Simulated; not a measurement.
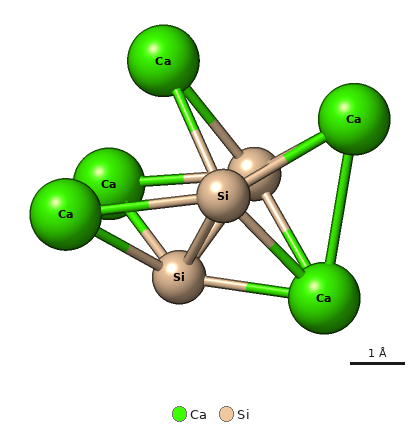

Fig. 1: The structure (ball-and-stick view, seen at a tilt). Sticks mark near contacts. Bond lengths as drawn: Ca–Ca 3.45 Å, Ca–Si 2.79 to 3.00 Å and Si–Si 2.48 Å.

**Single-point calculation of Ca5Si3**

The run: single-point calculation of Ca5Si3, multiplicity 3. Method and program: UKS PBE-D4/def2-TZVP.

The geometry comes from this level: PBE-D4/def2-SVP.

The input
```yaml
crystal:
  periodic: [false, false, false]
  atoms:
    - {symbol: Ca, position_ang: [2.946219, 0.233198, 1.019817]}
    - {symbol: Ca, position_ang: [0.683874, 2.046183, -1.395288]}
    - {symbol: Ca, position_ang: [-2.480708, 1.611757, 0.119224]}
    - {symbol: Ca, position_ang: [-1.381187, -0.580295, -2.556374]}
    - {symbol: Ca, position_ang: [0.595662, -2.101202, 1.971019]}
    - {symbol: Si, position_ang: [-1.373197, -1.052989, 0.295219]}
    - {symbol: Si, position_ang: [0.113486, 0.697116, 1.223066]}
    - {symbol: Si, position_ang: [0.895841, -0.853758, -0.676675]}
basis:
  gaussian: {orbitals: def2-TZVP, initial_orbitals: start.molden}
magnetization: {spin_polarized: true, initial_magnetization: 2}
hamiltonian: {xc: pbe, dispersion: d4}
scf: {omitted_lower_state_checks: [starts]}
output: {orbitals: {seedname: orbitals}}
```

Command:
```bash
dft run in.yaml --threads 6 --pin off --events-out ev --progress --plain --max-ram 7833MiB
```

What the program printed
```
Functional definition: PBE
  name "PBE"
  cite "Perdew, Burke & Ernzerhof, Phys. Rev. Lett. 77, 3865 (1996) doi:10.1103/PhysRevLett.77.3865"
  parent pbe
  parameter kappa = 0.804
  parameter beta = 0.06672455060314922
  exchange = pbe_x(kappa = kappa, mu = beta*pi^2/3)
  correlation = pbe_c(beta = beta)
these checks for a lower state are left out or cut short: starts
2591 factors; their error is unknown
mean field evaluation 1: about -115783.4104 eV, gradient 1.0e1 eV
mean field evaluation 2: about -115783.6628 eV, gradient 4.5e-1 eV
mean field evaluation 4: about -115783.4548 eV, gradient 1.7e-1 eV
mean field evaluation 8: about -115783.4549 eV, gradient 1.4e-5 eV
mean field -115783.45493416 eV, -4254.9634879859 hartree, gradient 6.9e-6 eV, S^2 2.012011; 0 other end points of the search recorded, 0 dependent functions left out
reference -115783.45498246 eV, -4254.9634897609 hartree; 72, 70 occupied and 219, 221 virtual orbitals, 2591 factors
Total energy: -115784.04035244 eV, -4254.9850017108 hartree
Checks for a lower state left out: starts
```

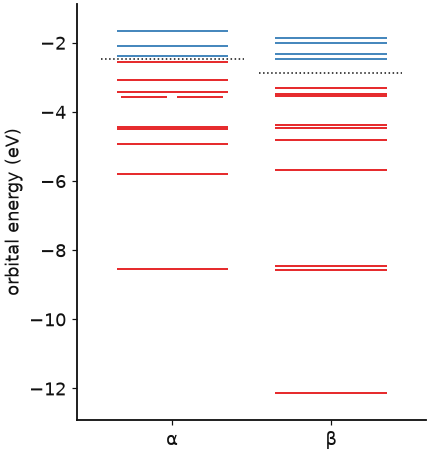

Fig. 2: Orbital energies near the frontier for α and β spins; the dotted line parts filled from empty levels, and levels within 0.02 eV of each other stand side by side. α: highest filled −2.55 eV, lowest empty −2.37 eV, 0.18 eV apart; β: highest filled −3.31 eV, lowest empty −2.46 eV, 0.85 eV apart.

Results in brief

```json
{"quantity": "outcome", "value": "converged"}
{"quantity": "total energy", "value": "−115784.0404 eV"}
{"quantity": "mean-field energy", "value": "−115783.4550 eV"}
{"quantity": "dispersion energy", "value": "−0.5854 eV"}
{"quantity": "⟨S²⟩", "value": "2.012"}
{"quantity": "SCF solution under orbital rotations", "value": "stable"}
{"quantity": "HOMO (either spin)", "value": "−2.55 eV"}
{"quantity": "LUMO (either spin)", "value": "−2.46 eV"}
{"quantity": "hardware", "value": "6 threads of Intel Xeon @ 2.70GHz, 180 GiB of memory available, shared host"}
{"quantity": "wall time", "value": "12 s (CPU time 60 s)"}
{"quantity": "peak memory", "value": "0.99 GiB"}
```
